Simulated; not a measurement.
# Magnetic order in a calculation of YVO₃

YVO₃, orthorhombic, space group Pnma (No. 62). Collinear spins, PBEsol+U. Red arrows stand for moments up, blue ones for moments down; the arrows' direction in space is only a way to draw them. Other atoms are drawn small. Thin lines mark a cell that repeats in the calculation.

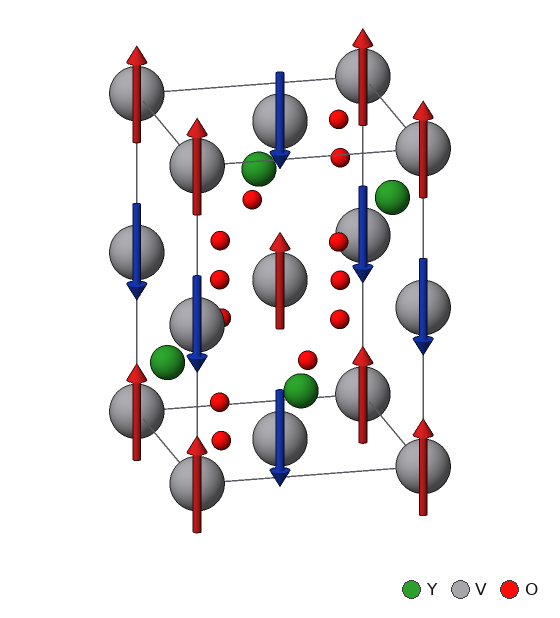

The V atoms carry 1.46 μB each, as the program attributes them to the atoms. Counted once each, as many moments point up as down, so the order is antiferromagnetic; the picture shows some atoms more than once. Seen from any one V atom, both V at 3.78 Å are antiparallel; all four V at 3.84 Å are antiparallel; both V at 5.28 Å are parallel. Whether this order is the lowest in energy takes runs of other orders to tell.

Measured cost: 9.3 s on 1 × NVIDIA GB200 (shared by up to 2 runs) with 32 threads of Arm Neoverse V2, shared host (SCF, PBEsol+U, spin-polarised, YVO3, 20 atoms, k-mesh 6×4×6, cutoff 420 eV).
